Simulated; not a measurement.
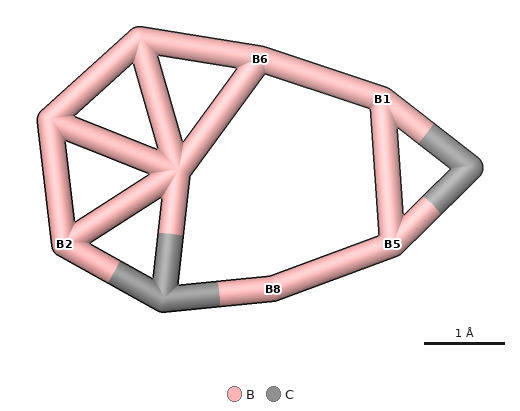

Fig. 1: The structure as given in the input (stick view, seen on its broad side; atoms are numbered from 1 in the order of the input). Bond lengths as drawn: B–B 1.54 to 1.85 Å and B–C 1.39 to 1.64 Å.

# Single-point calculation of C$_{2}$B$_{8}$

The run: single-point calculation of C$_{2}$B$_{8}$, multiplicity 3. Method and program: UKS PBE0-D4/def2-TZVP.

The geometry comes from this level: PBE0-D4/def2-SVP.

Log:
```
Functional definition: PBE0
  name "PBE0"
  cite "Adamo & Barone, J. Chem. Phys. 110, 6158 (1999) doi:10.1063/1.478522"
  cite "Perdew, Burke & Ernzerhof, Phys. Rev. Lett. 77, 3865 (1996) doi:10.1103/PhysRevLett.77.3865"
  parent pbe
  parameter a = 0.25
  parameter kappa = 0.804
  parameter beta = 0.06672455060314922
  exchange = (1 - a)*pbe_x(kappa = kappa, mu = beta*pi^2/3) + a*exact_x
  correlation = pbe_c(beta = beta)
these checks for a lower state are left out or cut short: starts
1712 factors; their error is unknown
mean field evaluation 1: about -7454.9419 eV, gradient 4.8e1 eV
mean field evaluation 2: about -7435.8094 eV, gradient 6.8e1 eV
mean field evaluation 4: about -7467.2584 eV, gradient 6.7e0 eV
mean field evaluation 8: about -7467.5358 eV, gradient 3.4e-1 eV
mean field evaluation 16: about -7467.5435 eV, gradient 4.4e-3 eV
mean field evaluation 32: about -7467.5435 eV, gradient 2.6e-5 eV
mean field -7467.54350886 eV, -274.4271622678 hartree, gradient 2.6e-5 eV, S^2 2.013539; 0 other end points of the search recorded, 0 dependent functions left out
reference -7467.54354424 eV, -274.4271635679 hartree; 27, 25 occupied and 283, 285 virtual orbitals, 1712 factors
Total energy: -7467.88613562 eV, -274.4397535689 hartree
Checks for a lower state left out: starts
```

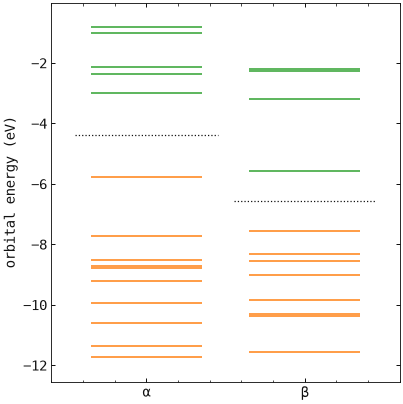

Fig. 2: Orbital energies near the frontier for α and β spins; the dotted line parts filled from empty levels, and levels within 0.02 eV of each other stand side by side. α: highest filled −5.78 eV, lowest empty −2.99 eV, 2.79 eV apart; β: highest filled −7.57 eV, lowest empty −5.56 eV, 2.01 eV apart.

This output came from the following input.

Input file:
```yaml
crystal:
  periodic: [false, false, false]
  atoms:
    - {symbol: B, position_ang: [-0.204546, 2.061783, 0.132209]}
    - {symbol: B, position_ang: [0.040223, -2.375696, -0.138687]}
    - {symbol: B, position_ang: [-1.483231, -1.966786, -0.008639]}
    - {symbol: B, position_ang: [-2.026320, -0.525132, 0.111457]}
    - {symbol: B, position_ang: [1.547861, 1.500537, -0.021929]}
    - {symbol: B, position_ang: [-1.245204, 0.806588, 0.132945]}
    - {symbol: B, position_ang: [-0.297099, -0.694790, -0.019441]}
    - {symbol: B, position_ang: [1.519908, -0.120604, -0.113055]}
    - {symbol: C, position_ang: [1.002727, 2.778008, 0.089093]}
    - {symbol: C, position_ang: [1.145691, -1.463908, -0.163944]}
basis:
  gaussian: {orbitals: def2-TZVP}
magnetization: {spin_polarized: true, initial_magnetization: 2}
hamiltonian: {xc: pbe0, dispersion: d4}
scf: {omitted_lower_state_checks: [starts]}
output: {orbitals: {seedname: orbitals}}
```

Run as:
```bash
dft run in.yaml --threads 4 --pin off --events-out ev --progress --plain --max-ram 4787MiB
```

Results in brief:

```csv
quantity,value
outcome,converged
total energy,−7467.8861 eV
mean-field energy,−7467.5435 eV
dispersion energy,−0.3426 eV
⟨S²⟩,2.014
SCF solution under orbital rotations,stable
HOMO (either spin),−5.78 eV
LUMO (either spin),−5.56 eV
hardware,"4 threads of Arm Neoverse V1, 23 GiB of memory available, shared host"
wall time,25 s (CPU time 93 s)
peak memory,1.1 GiB
```
